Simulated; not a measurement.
# CdS: vibrational heat capacity

Greenockite (CdS) in the hexagonal space group P6₃mc, with a = 4.074 Å and c = 6.639 Å. The phonons behind the curve were computed with LDA by finite displacements in a 3 × 3 × 2 supercell (a plane-wave cutoff of 420 eV and 9 × 9 × 4 k-points for the unit cell), at the computed lattice constants.

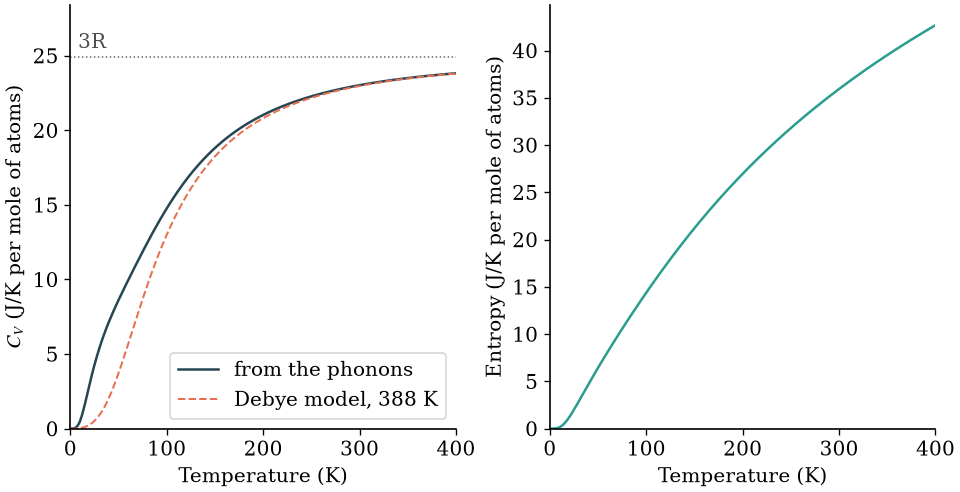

At 300 K the heat capacity is 23.0 J/K per mole of atoms, 92 % of the classical 3R = 24.9. Half of 3R is reached at 80 K and 90 % at 259 K. The highest phonon frequency is 309 cm⁻¹, which corresponds to 445 K: far below that temperature the stiffest modes are hardly excited. The dashed line is a Debye model with 388 K, taken from the second moment of the spectrum. It departs most near 42 K, where it is 5.1 J/K lower than the sum over the computed modes. The vibrational entropy at 300 K is 35.9 J/K per mole of atoms. All of this is harmonic, at constant volume.

Measured cost: 14 min on 1 × NVIDIA GB200 (shared by up to 2 runs) with 18 threads of Arm Neoverse V2, shared host (finite-displacement phonons and thermal conductivity, LDA, CdS, 4 atoms in the unit cell, k-mesh 9×9×4, cutoff 420 eV, supercell 3×3×2, third-order supercell 3×3×2, dense mesh 15×15×7).
